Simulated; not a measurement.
## V_Na in NaCl (Fm-3m), charge −1

One charge state (−1) of a vacancy in NaCl (Fm-3m), run in a cell of 54 host atoms with 1 Na taken out.

Program: an electronic-structure code. Level of theory: plane-wave PAW DFT, PBEsol; relaxation and single points of a defect supercell at fixed charge in a uniform background. Results are calculated unless marked as measured.

**1. The structure**

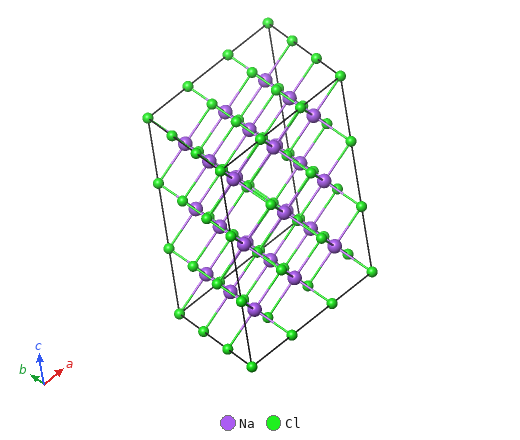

Start, viewed slightly off an axis; sodium purple, chlorine green. Bonds to atoms that aren't drawn are left out. Some periodic images of atoms are drawn too.

The cell holds 53 atoms: 26 Na and 27 Cl. Cell: a = 11.883 Å, b = 11.883 Å, c = 11.883 Å, α = 60.0°, β = 60.0°, γ = 60.0°. It derives from NaCl (space group Fm-3m). Nearest the centre at fractional (0.667, 0.667, 0.333): Cl28 at 2.80 Å, Cl44 at 2.80 Å, Cl32 at 2.80 Å, Cl46 at 2.80 Å, Cl34 at 2.80 Å, Cl50 at 2.80 Å, Na35 at 3.96 Å, Na39 at 3.96 Å. The cell carries charge −1.

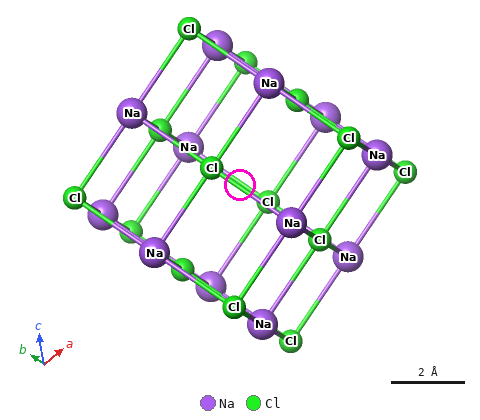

The atoms within 5 Å of the centre. A ring marks the centre wherever it is empty.

Coordinates:

```xyz
53
Lattice="0.0000 8.4029 8.4029 8.4029 0.0000 8.4029 8.4029 8.4029 0.0000" Properties=species:S:1:pos:R:3 pbc="T T T"
Na    0.0000    0.0000    0.0000
Cl    2.8010    2.8010    2.8010
Na    2.8010    2.8010    0.0000
Cl    5.6019    5.6019    2.8010
Na    5.6019    5.6019    0.0000
Cl    8.4029    8.4029    2.8010
Na    2.8010    0.0000    2.8010
Cl    5.6019    2.8010    5.6019
Na    5.6019    2.8010    2.8010
Cl    8.4029    5.6019    5.6019
Na    8.4029    5.6019    2.8010
Cl   11.2038    8.4029    5.6019
Na    5.6019    0.0000    5.6019
Cl    8.4029    2.8010    8.4029
Na    8.4029    2.8010    5.6019
Cl   11.2038    5.6019    8.4029
Na   11.2038    5.6019    5.6019
Cl   14.0048    8.4029    8.4029
Na    0.0000    2.8010    2.8010
Cl    2.8010    5.6019    5.6019
Na    2.8010    5.6019    2.8010
Cl    5.6019    8.4029    5.6019
Na    5.6019    8.4029    2.8010
Cl    8.4029   11.2038    5.6019
Na    2.8010    2.8010    5.6019
Cl    5.6019    5.6019    8.4029
Na    5.6019    5.6019    5.6019
Cl    8.4029    8.4029    8.4029
Na    8.4029    8.4029    5.6019
Cl   11.2038   11.2038    8.4029
Na    5.6019    2.8010    8.4029
Cl    8.4029    5.6019   11.2038
Na    8.4029    5.6019    8.4029
Cl   11.2038    8.4029   11.2038
Na   11.2038    8.4029    8.4029
Cl   14.0048   11.2038   11.2038
Na    0.0000    5.6019    5.6019
Cl    2.8010    8.4029    8.4029
Na    2.8010    8.4029    5.6019
Cl    5.6019   11.2038    8.4029
Na    5.6019   11.2038    5.6019
Cl    8.4029   14.0048    8.4029
Na    2.8010    5.6019    8.4029
Cl    5.6019    8.4029   11.2038
Na    5.6019    8.4029    8.4029
Cl    8.4029   11.2038   11.2038
Na    8.4029   11.2038    8.4029
Cl   11.2038   14.0048   11.2038
Na    5.6019    5.6019   11.2038
Cl    8.4029    8.4029   14.0048
Cl   11.2038   11.2038   14.0048
Na   11.2038   11.2038   11.2038
Cl   14.0048   14.0048   14.0048
```

Screening for the image-charge correction: ε∞ = 2.56, ε0 = 6.02, from a response run on this crystal (DFPT, PBEsol) at that run's own cell.

The cell's shortest repeat is 11.9 Å.

**2. Relaxation, PBEsol**

Random displacements of about 0.05 Å break the site symmetry at the start, so that the relaxation can reach a distorted minimum if there is one. Forces are taken at one point at (¼, ¼, ¼). The cell holds 1 electron more than the neutral one, with a uniform background that keeps it neutral on the whole.

The input, qm1.relax/input.yaml:

```yaml
crystal:
  lattice:
    - [0.0, 2.80096063, 2.80096063]
    - [2.80096063, 0.0, 2.80096063]
    - [2.80096063, 2.80096063, 0.0]
  atoms:
    - { symbol: Na, position: [0.0, 0.0, 0.0] }
    - { symbol: Cl, position: [0.5, 0.5, 0.5] }
  supercell: [3, 3, 3]
  defects: [{ vacancy: 50 }]
total_charge: -1
basis:
  ecutwfc: 420
  xc_grid: 2
hamiltonian:
  xc: pbesol
  pseudopotentials: { kind: paw, paw: { folder: soft_1 }, xc_functional: pbe }
kpoints:
  mp_grid: { grid: [1, 1, 1], shift: [0.25, 0.25, 0.25] }
scf:
  occupations: { method: fixed }
  max_iter: 60
output:
  forces: true
  charged_corrections: { epsilon: 2.56, static_epsilon: 6.02 }
relax:
  f_tol: 0.02
  max_steps: 80
  random_displacement: { amplitude: 0.05, seed: 6411 }
checkpoint:
  write: "../qm1.relax.run"
  compress: false
  write_wavefunctions: true
  write_every: 100000
```

Launch:

```sh
$ dft run input.yaml --threads 4 --pin off --max-ram 15073MiB --backend cpu --events-out ev --progress --plain --runs-dir out
```

Numbers of over 12 decimals in the logs are rounded to 6 here.

Log:

```text
[... repeated set-up lines and file paths are left out, and long positions are rounded to six places ...]
Engine: dft, x86_64-unknown-linux-gnu
Pseudopotentials: kind: paw
Pseudopotential: Na, paw, valence charge 9, recommended cutoff 420 eV (normal), soft_1/Na.paw
Pseudopotential: Cl, paw, valence charge 7, recommended cutoff 420 eV (normal), soft_1/Cl.paw
Functional definition: PBEsol
  exchange = pbesol_x
  correlation = pbesol_c
Crystal: 53 atoms, lattice volume = 1186.628 Å³
Basis set: ecut = 420 eV, 23289 PW (Γ), exchange–correlation on 160×160×160 points (8 copies of the dense FFT grid, shifted against one another)
Bands: 265, of which v1, the nominal top of the filled ones, is band 212 counted from 1 (211 counted from 0)
Symmetry: 1 space group operations
k-points: 1
Non-local potential: Na, projectors of the file, l = 0: 3, l = 1: 2, l = 2: 1
Non-local potential: Cl, projectors of the file, l = 0: 2, l = 1: 2, l = 2: 1
PAW form: soft (Blöchl's): semilocal exchange-correlation on the pseudo side does not see the compensation charge
PAW frozen core: Na, regenerated for the run's functional, and the local potential with it (the file was generated under x = pbe(κ = 0.804, μ = 0.219515), c = pbe(β = 0.066725))
PAW frozen core: Cl, regenerated for the run's functional, and the local potential with it (the file was generated under x = pbe(κ = 0.804, μ = 0.219515), c = pbe(β = 0.066725))
PAW one-centre angular grid: Na, 110 points (default); XC on 64 Gauss nodes
PAW one-centre angular grid: Cl, 110 points (default); XC on 64 Gauss nodes
Initial density: superposition of atomic densities (chi_scale 0.1, normalization cell, long waves kept (reshape's long-wave potential 0.25 eV rms))
Initial wavefunctions: pseudopotential atomic-orbital guess
Functional: x = pbesol(κ = 0.804, μ = 0.123457), c = pbesol(β = 0.046)
SCF iter   1: F=—  HF=-67129.475218 eV  |F-HF|=—  |Δ(HF+E_count)|=         —  Δρ=6.95e-2  dr2=5.04e1  ethr=3.10e-3  ⟨swp⟩=6.0  Hψ=741  notcnv=0  defer=48
preconditioner: auto → Resta (q_TF=auto, 2.298 Å⁻¹)  ε∞=2.9  [insulator: Δε(μ)=3.540 eV  Ē_g=11.432 eV  n_scr=258 (ndim 8)  ℏωp=15.8 eV  f_vac=0.005  ε∞_Penn≈2.9]
SCF iter   2: F=—  HF=-67108.268801 eV  |F-HF|=—  |Δ(HF+E_count)|=    2.12e1  Δρ=2.19e-2  dr2=7.24e0  ethr=3.10e-3  ⟨swp⟩=3.0  Hψ=506  notcnv=0  defer=51
SCF iter   3: F=—  HF=-67105.360753 eV  |F-HF|=—  |Δ(HF+E_count)|=    2.91e0  Δρ=6.95e-3  dr2=7.84e-1  ethr=1.71e-3  ⟨swp⟩=3.0  Hψ=415  notcnv=0  defer=51
SCF iter   4: F=—  HF=-67105.131772 eV  |F-HF|=—  |Δ(HF+E_count)|=   2.29e-1  Δρ=1.09e-3  dr2=1.87e-2  ethr=1.85e-4  ⟨swp⟩=4.0  Hψ=436  notcnv=0  defer=51
SCF iter   5: F=—  HF=-67105.140659 eV  |F-HF|=—  |Δ(HF+E_count)|=   8.89e-3  Δρ=4.59e-4  dr2=1.96e-3  ethr=4.40e-6  ⟨swp⟩=3.0  Hψ=522  notcnv=0  defer=51
SCF iter   6: F=—  HF=-67105.142886 eV  |F-HF|=—  |Δ(HF+E_count)|=   2.23e-3  Δρ=7.53e-5  dr2=7.66e-5  ethr=4.63e-7  ⟨swp⟩=2.0  Hψ=453  notcnv=0  defer=51
SCF iter   7: F=—  HF=-67105.143030 eV  |F-HF|=—  |Δ(HF+E_count)|=   1.44e-4  Δρ=2.56e-5  dr2=1.36e-5  ethr=2.36e-9  ⟨swp⟩=5.0  Hψ=865  notcnv=0
SCF iter   8: F=-67105.143039 eV  HF=-67105.143038 eV  |F-HF|=1.32e-6  |Δ(HF+E_count)|=   7.47e-6  Δρ=7.05e-6  dr2=7.99e-7  ethr=2.36e-9  ⟨swp⟩=4.0  Hψ=774  notcnv=0
SCF 1 converged in 8 iterations: F = -67105.143039 eV  dr2 = 7.99e-7
  greatest PAW one-centre occupation: 0.999 electrons in one spin orbital (limit 2), on the Na atom at site 16 (counted from 0), in its partial waves of l = 0
relax step   1: F+E_penalty+E_count = -67105.14303917 eV  Δ(F+E_penalty+E_count) = +0.000e0 eV  max|allowed force component| = 4.125e-1 eV/Å  Δτ_max = 0.0000 Å  (8 SCF iters, dr2 threshold 1.00e-5 eV, accepted)
[... the SCF cycles and remarks between the steps are left out from here to the last step ...]
relax step   2: F+E_penalty+E_count = -67105.49791406 eV  Δ(F+E_penalty+E_count) = -3.549e-1 eV  max|allowed force component| = 1.172e-1 eV/Å  Δτ_max = 0.1980 Å  (6 SCF iters, dr2 threshold 1.06e-5 eV, accepted)
relax step   3: F+E_penalty+E_count = -67105.53785692 eV  Δ(F+E_penalty+E_count) = -3.994e-2 eV  max|allowed force component| = 5.654e-3 eV/Å  Δτ_max = 0.0584 Å  (7 SCF iters, dr2 threshold 8.58e-7 eV, accepted)
iter 1 solved again at ethr=7.16e-12 eV; its pass at ethr=3.10e-3 eV (dr2=3.03e-8 eV) is discarded
SCF iter   1: F=—  HF=-67105.537858 eV  |F-HF|=—  |Δ(HF+E_count)|=         —  Δρ=1.97e-6  dr2=3.16e-8  ethr=7.16e-12  ⟨swp⟩=3.0  Hψ=905  notcnv=0  defer=44
SCF iter   2: F=-67105.537857 eV  HF=-67105.537857 eV  |F-HF|=1.14e-8  |Δ(HF+E_count)|=   1.40e-6  Δρ=1.06e-6  dr2=1.20e-8  ethr=7.16e-12  ⟨swp⟩=5.0  Hψ=983  notcnv=0
SCF 4 converged in 2 iterations: F = -67105.537857 eV  dr2 = 1.20e-8
relax step   4: F+E_penalty+E_count = -67105.53785692 eV  Δ(F+E_penalty+E_count) = -1.630e-9 eV  max|allowed force component| = 5.652e-3 eV/Å  Δτ_max = 0.0000 Å  (2 SCF iters, accepted)
NSCF: frozen V_eff on 1 k-points
the search or the solves at the SCF's close seem to have found levels that the self-consistency loop had missed (the run counts 2). By its estimate they hold under 1e-12 electrons; where the run keeps them, the occupations were computed again with them
SCF converged after 2 iterations
Free energy (F): -67105.537857 eV
Harris-Foulkes:  -67105.537857 eV  (|F-HF|=1.14e-8)
Internal energy: -67105.537857 eV  (E = F + TS)
E sigma→0 (E₀):  -67105.537857 eV
Fermi energy:    1.107203 eV
--- Per-component energies (eV) ---
  E_band       = -6130.135064
  E_kinetic    = 7098.211838
  E_local      = -44330.986510  (includes V_loc(G=0)·N_el)
  E_nonlocal   = 8103.756968
  E_hartree    = 15008.015088
  E_xc         = -3845.029125
  E_vxc        = -4391.335978  (∫ρ·V_xc dr)
  E_paw        = -24696.818370  (= ΣΔE_a)
  E_vpaw       = -2625.813618  (= ΣTr[D̂ρ^β])
  E_aug_tail   = 0.003486  (compensation charges beyond the density's cutoff)
  E_ewald      = -24446.230940
  E_core_change = 3.539709  (= ΣΔE_core)
  E_smearing   = -0.000000  (= −TS)
  E_closure    = -0.000000  (closes the sum)
  E_deformation_potential = -10.017743  (in the stress; not in F)
  Σ components = -67105.537857   (vs F -67105.537857, Δ=0.00e0)
--- Forces (eV/Å), atoms counted from 1 ---
  atom   1  Na    -0.00071665    -0.00110952    -0.00423509
  atom   2  Cl    -0.00249041     0.00026207     0.00114346
  [... 25 atoms left out ...]
  atom  28  Cl    -0.00123590     0.00133130    -0.00053941
  [... 3 atoms left out ...]
  atom  32  Cl     0.00065205     0.00219956     0.00060759
  atom  33  Na    -0.00205373     0.00208306     0.00565174
  atom  34  Cl     0.00162059    -0.00058112    -0.00167582
  atom  35  Na    -0.00058852    -0.00036777     0.00093242
  [... 8 atoms left out ...]
  atom  44  Cl    -0.00144587     0.00073263     0.00196166
  [... 1 atom left out ...]
  atom  46  Cl     0.00108678     0.00063339    -0.00035317
  atom  47  Na     0.00078826     0.00042169    -0.00020278
  [... 2 atoms left out ...]
  atom  50  Cl     0.00070236     0.00023958     0.00059280
  [... 1 atom left out ...]
  atom  52  Na    -0.00374945    -0.00124445    -0.00117316
  [... 1 atom left out ...]
  max |Σ_I F_I| component: 2.56e-5 eV/Å
--- Charged-cell corrections in eV (Makov–Payne, q = -1.000 e, ε = 6.020) ---
  F (periodic)     = -67105.537857  (uncorrected; the corrections below are reported, never added to it)
  E_corr1          = +0.326282  (monopole, q²α_M/2εL)
  F Makov-Payne    = -67105.211575  (F + E_corr1; no measured alignment; for a localised charge, not one spread in a band: unchecked)
  no potential alignment in this run, which stands beside a crystal: run the host's input off dft write-host-input, and read the two finished runs by dft place-levels (neither reads a slab, a wire or a sheet, whose cell leaves a vacuum)
--- Band table (eV) ---
  k-point 0: bands = ["-47.6770", "-47.6768", "-47.6766", "-47.6766", [... 257 left out ...] "10.8858", "10.8866", "10.8913", "10.9378"]
--- Relaxed structure (4 steps of the walk, 4 accepted, 0 SCFs on fresh bases) ---
  F+E_penalty+E_count = -67105.53785692 eV   max|allowed force component| = 5.652e-3 eV/Å
  atoms:
    - { symbol: Na, position: [0.000441, 0.000477, 0.000257] }
    - { symbol: Cl, position: [0.166906, 0.167090, 0.168197] }
    [... 25 atoms left out ...]
    - { symbol: Cl, position: [0.493071, 0.493391, 0.507357] }
    [... 3 atoms left out ...]
    - { symbol: Cl, position: [0.492904, 0.840837, 0.159927] }
    - { symbol: Na, position: [0.339821, 0.667028, 0.333844] }
    - { symbol: Cl, position: [0.493478, 0.840717, 0.507322] }
    - { symbol: Na, position: [0.340372, 0.666964, 0.660357] }
    [... 8 atoms left out ...]
    - { symbol: Cl, position: [0.840677, 0.493287, 0.160091] }
    [... 1 atom left out ...]
    - { symbol: Cl, position: [0.840755, 0.493329, 0.507314] }
    - { symbol: Na, position: [0.667015, 0.340410, 0.660179] }
    [... 2 atoms left out ...]
    - { symbol: Cl, position: [0.840767, 0.840728, 0.159777] }
    [... 1 atom left out ...]
    - { symbol: Na, position: [0.667019, 0.667108, 0.660445] }
    [... 1 atom left out ...]
```

The job ended after 34 s (4 threads of Intel Xeon Platinum 8559C (Emerald Rapids), shared host; peak memory 2 GiB; 2 min of CPU time).

The steps of the relaxation:

| step | energy less that of the first step (eV) | largest force component (eV/Å) |
| --- | --- | --- |
| 1 | 0.0000 | 0.4125 |
| 2 | -0.3549 | 0.1172 |
| 3 | -0.3948 | 0.0057 |
| 4 | -0.3948 | 0.0057 |

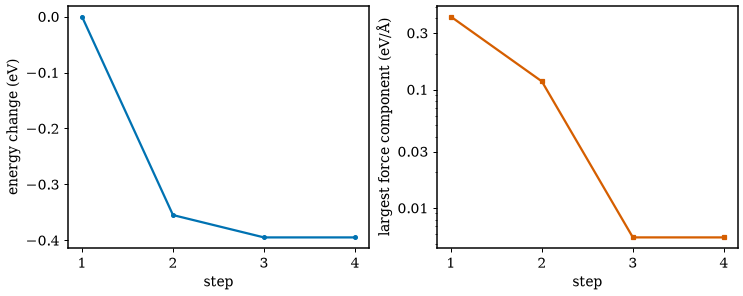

Energy and largest force along the relaxation.

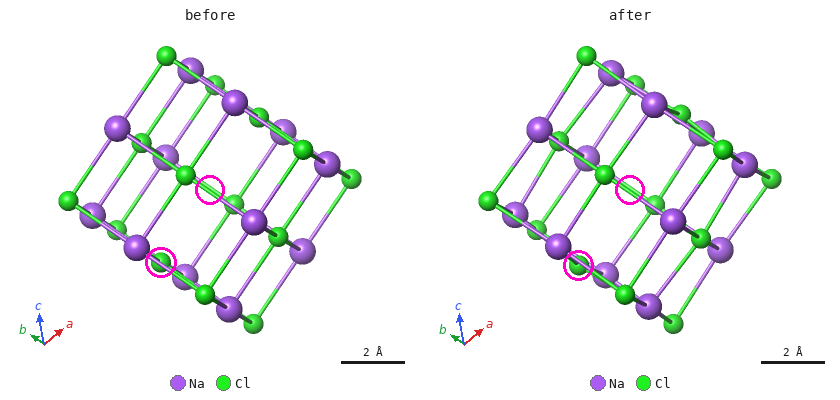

Before and after: the atoms that start within 5 Å of the centre. Cl32, which moves most, is ringed if it is among them. A ring with no atom in it marks the empty centre.

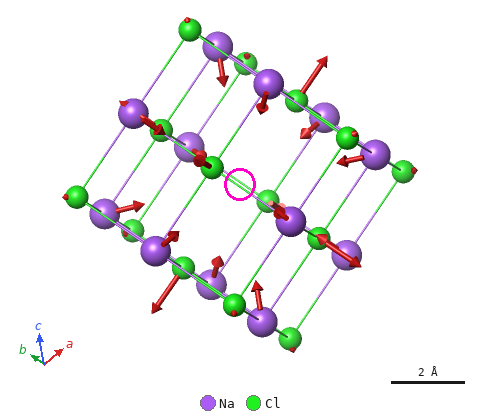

Displacements in the relaxation from the typed sites near the centre, exaggerated, the mean shift taken out; the longest in the cell stands for 0.12 Å. A ring marks the centre wherever it is empty.

The atoms that moved most (Å, from the sites as typed, ahead of the random displacement, the mean shift of all atoms taken out):

| atom | dx | dy | dz | length |
| --- | --- | --- | --- | --- |
| Cl32 | 0.001 | -0.122 | -0.002 | 0.122 |
| Cl28 | 0.001 | -0.002 | -0.119 | 0.119 |
| Cl50 | -0.001 | -0.001 | 0.119 | 0.119 |
| Cl46 | 0.000 | 0.118 | 0.001 | 0.118 |
| Cl34 | 0.118 | 0.001 | 0.002 | 0.118 |
| Cl44 | -0.117 | 0.001 | 0.000 | 0.117 |
| Na49 | 0.057 | 0.057 | -0.001 | 0.081 |
| Na47 | -0.001 | -0.057 | 0.057 | 0.081 |

The largest force component ends at 0.0057 eV/Å, within the tolerance of 0.02 eV/Å. The energy fell by 0.39 eV, counted from the randomly displaced start.

The atoms nearest to the centre after the run:

| atom | distance (Å) |
| --- | --- |
| Cl44 | 2.913 |
| Cl28 | 2.915 |
| Cl32 | 2.917 |
| Cl34 | 2.925 |
| Cl46 | 2.925 |
| Cl50 | 2.926 |
| Na49 | 3.873 |
| Na45 | 3.873 |
| Na33 | 3.879 |
| Na47 | 3.881 |
| Na35 | 3.882 |
| Na37 | 3.882 |
| Na21 | 3.882 |
| Na13 | 3.885 |
| Na9 | 3.885 |
| Na15 | 3.890 |

(Part 1 of 2 ends here.)

[Logs are printed without paths, hosts, clocks, repeated set-up lines and the standing remarks that a program may print on its own settings, such as how far it seeks lower states.]

[Hosts, paths, dates, database ids (printed as entryN), source tags and the programs' standing remarks are cut or masked in the printed files.]

[A defect's name tells the site on which it was built; relaxed atoms can leave that site.]

[For some hosts the program warned that the k-mesh of the response run may be too coarse for force constants and the static dielectric constant; such warnings are not shown here.]
